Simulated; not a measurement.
# CH₁₂BNSi₃: a spread of methods and bases

Aim: run CH₁₂BNSi₃ under a spread of inputs, and see what each costs and gives.

Method: the settings change from run to run; program: unnamed code, Gaussian basis.

1 further run of the same task is left out (it didn't finish). Runs told in other sessions of the task aren't counted.

**1. The geometry**

An earlier PBE0-D4 in a triple-zeta def2 set relaxation fixed the geometry.

18 atoms, charge 0, spin multiplicity 1.

Atoms are counted from 1 here; the program's logs count them from 0.

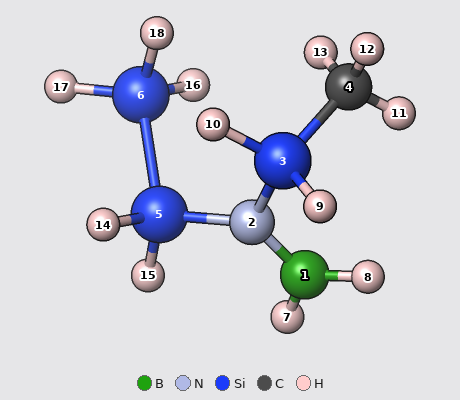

The structure; boron green, nitrogen light blue, silicon blue, carbon dark grey, hydrogen pink; atoms are numbered from 1 in the order of the file.

**2. PBE0-DH/cc-pVTZ-DK**

Options: finite nuclei, the search for lower states set to off.

in.yaml reads:

```yaml
crystal:
  periodic: [false, false, false]
  atoms:
    - {symbol: B, position_ang: [-1.034661, 0.876128, 1.833119]}
    - {symbol: N, position_ang: [0.017607, 0.413941, 1.020760]}
    - {symbol: Si, position_ang: [0.236284, -1.327873, 0.873056]}
    - {symbol: C, position_ang: [-1.105340, -2.088846, -0.167008]}
    - {symbol: Si, position_ang: [1.050626, 1.511024, 0.120580]}
    - {symbol: Si, position_ang: [0.780558, 1.189383, -2.186784]}
    - {symbol: H, position_ang: [-1.247729, 2.050198, 1.947542]}
    - {symbol: H, position_ang: [-1.721830, 0.075915, 2.411254]}
    - {symbol: H, position_ang: [0.259001, -1.927117, 2.230829]}
    - {symbol: H, position_ang: [1.564614, -1.532076, 0.230399]}
    - {symbol: H, position_ang: [-2.085348, -1.913269, 0.282872]}
    - {symbol: H, position_ang: [-0.958336, -3.168516, -0.254439]}
    - {symbol: H, position_ang: [-1.108119, -1.663622, -1.173532]}
    - {symbol: H, position_ang: [2.474317, 1.266458, 0.482093]}
    - {symbol: H, position_ang: [0.689848, 2.903189, 0.490264]}
    - {symbol: H, position_ang: [-0.617813, 1.505702, -2.587568]}
    - {symbol: H, position_ang: [1.710088, 2.067508, -2.948194]}
    - {symbol: H, position_ang: [1.058632, -0.226928, -2.553643]}
basis:
  gaussian: {orbitals: cc-pVTZ-DK, nuclear_model: gaussian}
hamiltonian: {xc: {name: PBE0-DH}}
scf: {lower_state_search: off}
output: {forces: true}
```

Started as:

```
$ dft run in.yaml --threads 4 --pin off --events-out ev --progress --plain --max-ram 11315MiB
```

What it wrote (excerpt; [...] marks lines left out):

```text
Functional definition: PBE0-DH
  name "PBE0-DH"
  cite "Brémond & Adamo, J. Chem. Phys. 135, 024106 (2011) doi:10.1063/1.3604569"
  cite "Perdew, Burke & Ernzerhof, Phys. Rev. Lett. 77, 3865 (1996) doi:10.1103/PhysRevLett.77.3865"
[...]
2032 factors; integrals over basis functions are off by at most 1.1e-3 eV
[...]
mean field -27067.35995079 eV, -994.7071312760 hartree, gradient 4.8e-6 eV, S^2 0.000000; 0 other end points of the search recorded, 0 dependent functions left out
18 core orbitals not correlated: weight in the atoms' cores, before any rotation towards them, 1.000 or more for the frozen orbitals, at most 0.000 for the correlated occupied ones
reference -27067.35997984 eV, -994.7071323436 hartree; 18, 18 occupied and 324, 324 virtual orbitals, 2032 factors
second order -29.43548847 eV of doubles, -0.00000000 eV of singles
[...]
Total energy: -27071.03941590 eV, -994.8423491247 hartree
Relativity: scalar
Atom 0 at    -1.034661     0.876128     1.833119 Å, force    -0.018483     0.016536     0.020509 eV/Å
Atom 1 at     0.017607     0.413941     1.020760 Å, force    -0.034018     0.006698     0.027965 eV/Å
Atom 2 at     0.236284    -1.327873     0.873056 Å, force     0.035157    -0.031430     0.047710 eV/Å
Atom 3 at    -1.105340    -2.088846    -0.167008 Å, force    -0.116550    -0.076164    -0.083787 eV/Å
Atom 4 at     1.050626     1.511024     0.120580 Å, force     0.034309     0.054796     0.028584 eV/Å
Atom 5 at     0.780558     1.189383    -2.186784 Å, force    -0.001097     0.006134    -0.075900 eV/Å
Atom 6 at    -1.247729     2.050198     1.947542 Å, force     0.017418    -0.094671    -0.008717 eV/Å
Atom 7 at    -1.721830     0.075915     2.411254 Å, force     0.055245     0.063540    -0.045740 eV/Å
Atom 8 at     0.259001    -1.927117     2.230829 Å, force    -0.001411     0.021203    -0.051919 eV/Å
Atom 9 at     1.564614    -1.532076     0.230399 Å, force    -0.045463     0.011068     0.023910 eV/Å
Atom 10 at    -2.085348    -1.913269     0.282872 Å, force     0.129583    -0.024156    -0.059595 eV/Å
Atom 11 at    -0.958336    -3.168516    -0.254439 Å, force    -0.020452     0.140279     0.011011 eV/Å
Atom 12 at    -1.108119    -1.663622    -1.173532 Å, force    -0.001820    -0.059176     0.133133 eV/Å
Atom 13 at     2.474317     1.266458     0.482093 Å, force    -0.053979     0.008954    -0.010906 eV/Å
Atom 14 at     0.689848     2.903189     0.490264 Å, force     0.012047    -0.054801    -0.011282 eV/Å
Atom 15 at    -0.617813     1.505702    -2.587568 Å, force     0.059336    -0.010397     0.012864 eV/Å
Atom 16 at     1.710088     2.067508    -2.948194 Å, force    -0.040211    -0.037737     0.029745 eV/Å
Atom 17 at     1.058632    -0.226928    -2.553643 Å, force    -0.009611     0.059325     0.012415 eV/Å
Dipole moment:     0.017530    -0.151749    -0.147715 e Å
Checks for a lower state left out: starts, cluster_reference, orbital_swaps, neighbouring_geometries, increment
```

Wall time 40 s (4 threads of Arm Neoverse V2, shared host); peak memory 1.5 GiB.

Largest force 0.162 eV/Å, dipole 1.02 D.

**3. PBE0-DH/def2-SVPD**

Options: atoms shaken by 0.15 Å, high accuracy.

in.yaml reads:

```yaml
crystal:
  periodic: [false, false, false]
  atoms:
    - {symbol: B, position_ang: [-1.103320, 0.922900, 1.927828]}
    - {symbol: N, position_ang: [-0.002827, 0.491000, 0.999469]}
    - {symbol: Si, position_ang: [0.080096, -1.472399, 0.796995]}
    - {symbol: C, position_ang: [-1.123903, -2.210175, 0.208833]}
    - {symbol: Si, position_ang: [1.234231, 1.523274, 0.203177]}
    - {symbol: Si, position_ang: [0.957341, 1.303468, -2.218404]}
    - {symbol: H, position_ang: [-1.428205, 2.067697, 2.093600]}
    - {symbol: H, position_ang: [-1.803571, 0.152735, 2.247704]}
    - {symbol: H, position_ang: [0.304181, -1.950981, 2.263986]}
    - {symbol: H, position_ang: [1.653193, -1.544617, -0.022426]}
    - {symbol: H, position_ang: [-1.986228, -2.074246, 0.394690]}
    - {symbol: H, position_ang: [-0.682649, -3.298931, -0.312298]}
    - {symbol: H, position_ang: [-1.123172, -1.739329, -1.136086]}
    - {symbol: H, position_ang: [2.451573, 1.404310, 0.549844]}
    - {symbol: H, position_ang: [0.666728, 2.878437, 0.435795]}
    - {symbol: H, position_ang: [-0.530629, 1.617172, -2.538134]}
    - {symbol: H, position_ang: [1.622484, 2.136870, -3.063459]}
    - {symbol: H, position_ang: [1.158737, -0.297471, -2.394878]}
basis:
  gaussian: {orbitals: def2-SVPD}
hamiltonian: {xc: {name: PBE0-DH}}
accuracy: high
```

The command is unchanged.

What it wrote (excerpt; [...] marks lines left out):

```text
Functional definition: PBE0-DH
  name "PBE0-DH"
  cite "Brémond & Adamo, J. Chem. Phys. 135, 024106 (2011) doi:10.1063/1.3604569"
  cite "Perdew, Burke & Ernzerhof, Phys. Rev. Lett. 77, 3865 (1996) doi:10.1103/PhysRevLett.77.3865"
[...]
4635 factors; integrals over basis functions are off by at most 3.7e-9 eV
[...]
mean field -26997.36545269 eV, -992.1348809148 hartree, gradient 1.0e-7 eV, S^2 0.000000; 0 other end points of the search recorded, 0 dependent functions left out
18 core orbitals not correlated: weight in the atoms' cores, before any rotation towards them, 1.000 or more for the frozen orbitals, at most 0.000 for the correlated occupied ones
reference -26997.36545623 eV, -992.1348810450 hartree; 18, 18 occupied and 192, 192 virtual orbitals, 4635 factors
second order -26.18747429 eV of doubles, -0.00000000 eV of singles
Total energy: -27000.63889052 eV, -992.2551775362 hartree
```

Run time: 29 s. Hardware: 4 threads of Arm Neoverse V2, shared host; peak memory 1.9 GiB.

**4. B3LYP/6-31G***

Options: charge +1, multiplicity 2, atoms shaken by 0.15 Å, D3(BJ) dispersion.

in.yaml reads:

```yaml
crystal:
  periodic: [false, false, false]
  atoms:
    - {symbol: B, position_ang: [-0.927889, 0.957537, 1.893312]}
    - {symbol: N, position_ang: [-0.002583, 0.468250, 0.789052]}
    - {symbol: Si, position_ang: [0.038139, -1.306553, 1.027946]}
    - {symbol: C, position_ang: [-1.235835, -1.873660, 0.027938]}
    - {symbol: Si, position_ang: [1.135297, 1.473978, 0.168822]}
    - {symbol: Si, position_ang: [0.583735, 0.991378, -2.409929]}
    - {symbol: H, position_ang: [-1.392977, 1.953277, 1.892949]}
    - {symbol: H, position_ang: [-1.638676, 0.159265, 2.279236]}
    - {symbol: H, position_ang: [0.266744, -1.801220, 2.125910]}
    - {symbol: H, position_ang: [1.278629, -1.192583, 0.065982]}
    - {symbol: H, position_ang: [-2.046218, -1.996591, -0.072671]}
    - {symbol: H, position_ang: [-0.880852, -2.873585, -0.088766]}
    - {symbol: H, position_ang: [-0.969951, -1.659815, -0.956752]}
    - {symbol: H, position_ang: [2.494143, 1.311319, 0.432857]}
    - {symbol: H, position_ang: [0.955715, 2.766133, 0.474840]}
    - {symbol: H, position_ang: [-0.663983, 1.511783, -2.511946]}
    - {symbol: H, position_ang: [1.836629, 2.119862, -2.867605]}
    - {symbol: H, position_ang: [0.987951, 0.189535, -2.426898]}
basis:
  gaussian: {orbitals: "6-31G*"}
total_charge: 1
magnetization: {spin_polarized: true, initial_magnetization: 1}
hamiltonian: {xc: {name: B3LYP}, dispersion: d3bj}
output: {forces: true}
```

Same command.

What it wrote (excerpt; [...] marks lines left out):

```text
Functional definition: B3LYP
  name "B3LYP"
  cite "Stephens, Devlin, Chabalowski & Frisch, J. Phys. Chem. 98, 11623 (1994) doi:10.1021/j100096a001"
  cite "Becke, Phys. Rev. A 38, 3098 (1988) doi:10.1103/PhysRevA.38.3098"
  cite "Lee, Yang & Parr, Phys. Rev. B 37, 785 (1988) doi:10.1103/PhysRevB.37.785"
  cite "Vosko, Wilk & Nusair, Can. J. Phys. 58, 1200 (1980) doi:10.1139/p80-159"
[...]
1299 factors; integrals over basis functions are off by at most 1.2e-3 eV
[...]
mean field -27009.66611393 eV, -992.5869218776 hartree, gradient 5.3e-5 eV, S^2 0.752844; 0 other end points of the search recorded, 0 dependent functions left out
[...]
reference -27009.66643611 eV, -992.5869337176 hartree; 36, 35 occupied and 90, 91 virtual orbitals, 1299 factors
Total energy: -27010.63184314 eV, -992.6224117717 hartree
[...]
Atom 8 at     0.266744    -1.801220     2.125910 Å, force     1.517312    -3.055090     7.813215 eV/Å
Atom 9 at     1.278629    -1.192583     0.065982 Å, force    -0.370774    -1.509631     0.765089 eV/Å
Atom 10 at    -2.046218    -1.996591    -0.072671 Å, force   -20.947436    -2.174886    -0.657288 eV/Å
Atom 11 at    -0.880852    -2.873585    -0.088766 Å, force     0.357334    -1.831007     0.393868 eV/Å
Atom 12 at    -0.969951    -1.659815    -0.956752 Å, force     0.833991     1.515366    -2.031920 eV/Å
Atom 13 at     2.494143     1.311319     0.432857 Å, force     1.992360    -1.048025    -0.148795 eV/Å
Atom 14 at     0.955715     2.766133     0.474840 Å, force    -1.100368     3.557885     0.397024 eV/Å
Atom 15 at    -0.663983     1.511783    -2.511946 Å, force    -2.881387     0.659526    -0.392041 eV/Å
Atom 16 at     1.836629     2.119862    -2.867605 Å, force    -1.981128    -1.486393     0.626923 eV/Å
Atom 17 at     0.987951     0.189535    -2.426898 Å, force    20.023725   -42.502003    -1.223234 eV/Å
Dipole moment:     0.042469     0.097087    -0.433533 e Å
```

Run time: 5.5 s. Hardware: 4 threads of Arm Neoverse V2, shared host; peak memory 0.46 GiB.

Largest force 46.999 eV/Å, ⟨S²⟩ 0.753.

**5. wB97/aug-cc-pVDZ**

in.yaml reads:

```yaml
crystal:
  periodic: [false, false, false]
  atoms:
    - {symbol: B, position_ang: [-1.034661, 0.876128, 1.833119]}
    - {symbol: N, position_ang: [0.017607, 0.413941, 1.020760]}
    - {symbol: Si, position_ang: [0.236284, -1.327873, 0.873056]}
    - {symbol: C, position_ang: [-1.105340, -2.088846, -0.167008]}
    - {symbol: Si, position_ang: [1.050626, 1.511024, 0.120580]}
    - {symbol: Si, position_ang: [0.780558, 1.189383, -2.186784]}
    - {symbol: H, position_ang: [-1.247729, 2.050198, 1.947542]}
    - {symbol: H, position_ang: [-1.721830, 0.075915, 2.411254]}
    - {symbol: H, position_ang: [0.259001, -1.927117, 2.230829]}
    - {symbol: H, position_ang: [1.564614, -1.532076, 0.230399]}
    - {symbol: H, position_ang: [-2.085348, -1.913269, 0.282872]}
    - {symbol: H, position_ang: [-0.958336, -3.168516, -0.254439]}
    - {symbol: H, position_ang: [-1.108119, -1.663622, -1.173532]}
    - {symbol: H, position_ang: [2.474317, 1.266458, 0.482093]}
    - {symbol: H, position_ang: [0.689848, 2.903189, 0.490264]}
    - {symbol: H, position_ang: [-0.617813, 1.505702, -2.587568]}
    - {symbol: H, position_ang: [1.710088, 2.067508, -2.948194]}
    - {symbol: H, position_ang: [1.058632, -0.226928, -2.553643]}
basis:
  gaussian: {orbitals: aug-cc-pVDZ}
hamiltonian: {xc: {name: wB97}}
output: {forces: true}
```

Same command.

What it wrote:

```text
Functional definition: wB97
  name "wB97"
  cite "Chai & Head-Gordon, J. Chem. Phys. 128, 084106 (2008) doi:10.1063/1.2834918"
  cite "Becke, J. Chem. Phys. 107, 8554 (1997) doi:10.1063/1.475007"
  parameter omega = 0.4/bohr
  parameter cx1 = 1.13116
  parameter cx2 = -2.74915
  parameter cx3 = 12.0900
  parameter cx4 = -5.71642
  parameter css1 = -2.55352
  parameter css2 = 11.8926
  parameter css3 = -26.9452
  parameter css4 = 17.0927
  parameter cos1 = 3.99051
  parameter cos2 = -17.0066
  parameter cos3 = 1.07292
  parameter cos4 = 8.88211
  # The coefficients of nought are those of the uniform gas.
  exchange = spin_sum(e_x_unif_sr(omega)*poly(b97_u_x, 1, cx1, cx2, cx3, cx4)) + exact_x_lr(omega)
  correlation = spin_sum(e_c_pw_same_spin*poly(b97_u_same, 1, css1, css2, css3, css4))
      + integral(e_c_pw_opposite_spin*poly(b97_u_opposite, 1, cos1, cos2, cos3, cos4))
2434 factors; their error is unknown
1303 factors; integrals over basis functions are off by at most 6.8e-6 eV
mean field evaluation 1: about -27024.7742 eV, gradient 5.8e1 eV
mean field evaluation 2: about -27025.7791 eV, gradient 5.4e1 eV
mean field evaluation 4: about -27032.1903 eV, gradient 2.7e0 eV
mean field evaluation 8: about -27032.2115 eV, gradient 8.4e-2 eV
mean field evaluation 16: about -27032.0887 eV, gradient 4.5e-5 eV
mean field -27032.08869878 eV, -993.4109366722 hartree, gradient 4.5e-5 eV, S^2 0.000000; 0 other end points of the search recorded, 0 dependent functions left out
the calculation of the forces begins
reference -27032.08866029 eV, -993.4109352578 hartree; 36, 36 occupied and 222, 222 virtual orbitals, 2434 factors
Total energy: -27032.08866029 eV, -993.4109352578 hartree
Atom 0 at    -1.034661     0.876128     1.833119 Å, force    -0.123190     0.065001     0.092380 eV/Å
Atom 1 at     0.017607     0.413941     1.020760 Å, force    -0.292802     0.092676     0.255751 eV/Å
Atom 2 at     0.236284    -1.327873     0.873056 Å, force     0.133372    -0.567088     0.012158 eV/Å
Atom 3 at    -1.105340    -2.088846    -0.167008 Å, force     0.019027    -0.017742     0.022158 eV/Å
Atom 4 at     1.050626     1.511024     0.120580 Å, force     0.379905     0.440045    -0.461927 eV/Å
Atom 5 at     0.780558     1.189383    -2.186784 Å, force     0.003161     0.027633     0.101708 eV/Å
Atom 6 at    -1.247729     2.050198     1.947542 Å, force    -0.048820     0.225425     0.030030 eV/Å
Atom 7 at    -1.721830     0.075915     2.411254 Å, force    -0.139789    -0.142456     0.114907 eV/Å
Atom 8 at     0.259001    -1.927117     2.230829 Å, force    -0.005153    -0.079743     0.175130 eV/Å
Atom 9 at     1.564614    -1.532076     0.230399 Å, force     0.183715    -0.034186    -0.099580 eV/Å
Atom 10 at    -2.085348    -1.913269     0.282872 Å, force    -0.230452     0.037788     0.096804 eV/Å
Atom 11 at    -0.958336    -3.168516    -0.254439 Å, force     0.017743    -0.239200    -0.030323 eV/Å
Atom 12 at    -1.108119    -1.663622    -1.173532 Å, force    -0.008021     0.108960    -0.252101 eV/Å
Atom 13 at     2.474317     1.266458     0.482093 Å, force     0.177771    -0.035146     0.047676 eV/Å
Atom 14 at     0.689848     2.903189     0.490264 Å, force    -0.047135     0.170310     0.041535 eV/Å
Atom 15 at    -0.617813     1.505702    -2.587568 Å, force    -0.171743     0.039570    -0.035506 eV/Å
Atom 16 at     1.710088     2.067508    -2.948194 Å, force     0.111204     0.100697    -0.082361 eV/Å
Atom 17 at     1.058632    -0.226928    -2.553643 Å, force     0.041207    -0.192543    -0.028439 eV/Å
Dipole moment:     0.021332    -0.148597    -0.150700 e Å
```

Run time: 19 s. Hardware: 4 threads of Arm Neoverse V2, shared host; peak memory 1.1 GiB.

Largest force 0.743 eV/Å, dipole 1.02 D.

**6. r2SCANh/6-31G***

This run has high accuracy.

in.yaml, as its differences from that of step 5:

```diff
@@ -22,4 +22,4 @@
 basis:
-  gaussian: {orbitals: aug-cc-pVDZ}
-hamiltonian: {xc: {name: wB97}}
-output: {forces: true}
+  gaussian: {orbitals: "6-31G*"}
+hamiltonian: {xc: {name: r2SCANh}}
+accuracy: high
```

The command is unchanged.

What it wrote (excerpt; [...] marks lines left out):

```text
Functional definition: r2SCANh
  name "r2SCANh"
  cite "Bursch, Neugebauer, Ehlert & Grimme, J. Chem. Phys. 156, 134105 (2022) doi:10.1063/5.0086040"
  cite "Furness, Kaplan, Ning, Perdew & Sun, J. Phys. Chem. Lett. 11, 8208 (2020) doi:10.1021/acs.jpclett.0c02405"
  cite "Furness, Kaplan, Ning, Perdew & Sun, J. Phys. Chem. Lett. 11, 9248 (2020) doi:10.1021/acs.jpclett.0c03077"
  parent r2scan
[...]
3054 factors; integrals over basis functions are off by at most 8.4e-9 eV
[...]
mean field -27027.56419686 eV, -993.2446642935 hartree, gradient 2.9e-8 eV, S^2 0.000000; 0 other end points of the search recorded, 0 dependent functions left out
reference -27027.56419783 eV, -993.2446643293 hartree; 36, 36 occupied and 90, 90 virtual orbitals, 3054 factors
Total energy: -27027.56419783 eV, -993.2446643293 hartree
```

Wall time 13 s (4 threads of Arm Neoverse V2, shared host); peak memory 0.82 GiB.

**7. B3LYP/cc-pVTZ-DK**

in.yaml, as its differences from that of step 6:

```diff
@@ -22,4 +22,3 @@
 basis:
-  gaussian: {orbitals: "6-31G*"}
-hamiltonian: {xc: {name: r2SCANh}}
-accuracy: high
+  gaussian: {orbitals: cc-pVTZ-DK}
+hamiltonian: {xc: {name: B3LYP}}
```

The command is unchanged.

What it wrote (excerpt; [...] marks lines left out):

```text
Functional definition: B3LYP
  name "B3LYP"
  cite "Stephens, Devlin, Chabalowski & Frisch, J. Phys. Chem. 98, 11623 (1994) doi:10.1021/j100096a001"
  cite "Becke, Phys. Rev. A 38, 3098 (1988) doi:10.1103/PhysRevA.38.3098"
  cite "Lee, Yang & Parr, Phys. Rev. B 37, 785 (1988) doi:10.1103/PhysRevB.37.785"
  cite "Vosko, Wilk & Nusair, Can. J. Phys. 58, 1200 (1980) doi:10.1139/p80-159"
[...]
2131 factors; their error is unknown
[...]
mean field -27089.04422051 eV, -995.5040134902 hartree, gradient 6.1e-5 eV, S^2 0.000000; 0 other end points of the search recorded, 0 dependent functions left out
reference -27089.04458461 eV, -995.5040268705 hartree; 36, 36 occupied and 324, 324 virtual orbitals, 2131 factors
Total energy: -27089.04458461 eV, -995.5040268705 hartree
Relativity: scalar
```

It took 7.5 s on 4 threads of Arm Neoverse V2, shared host; peak memory 1.1 GiB.

**8. B2PLYP/STO-3G**

Set apart from the defaults: unrestricted orbitals, relativity set to scalar.

in.yaml, as its differences from that of step 7:

```diff
@@ -22,3 +22,4 @@
 basis:
-  gaussian: {orbitals: cc-pVTZ-DK}
-hamiltonian: {xc: {name: B3LYP}}
+  gaussian: {orbitals: STO-3G}
+magnetization: {spin_polarized: true, initial_magnetization: 0}
+hamiltonian: {xc: {name: B2PLYP}, pseudopotentials: {relativity: scalar}}
```

The command is unchanged.

What it wrote (excerpt; [...] marks lines left out):

```text
Functional definition: B2PLYP
  name "B2PLYP"
  cite "Grimme, J. Chem. Phys. 124, 034108 (2006) doi:10.1063/1.2148954"
  cite "Becke, Phys. Rev. A 38, 3098 (1988) doi:10.1103/PhysRevA.38.3098"
  cite "Lee, Yang & Parr, Phys. Rev. B 37, 785 (1988) doi:10.1103/PhysRevB.37.785"
[...]
661 factors; integrals over basis functions are off by at most 4.2e-5 eV
[...]
mean field -26738.09924506 eV, -982.6070235215 hartree, gradient 1.7e-6 eV, S^2 0.000000; 0 other end points of the search recorded, 0 dependent functions left out
18 core orbitals not correlated: weight in the atoms' cores, before any rotation towards them, 1.000 or more for the frozen orbitals, at most 0.000 for the correlated occupied ones
reference -26738.09940068 eV, -982.6070292401 hartree; 18, 18 occupied and 18, 18 virtual orbitals, 661 factors
second order -9.47951406 eV of doubles, -0.00000000 eV of singles
Total energy: -26740.65886947 eV, -982.7010879835 hartree
Relativity: scalar
```

Wall time 1.6 s (4 threads of Arm Neoverse V2, shared host).

⟨S²⟩ 0.000.

(Part 1 of 2 ends here.)
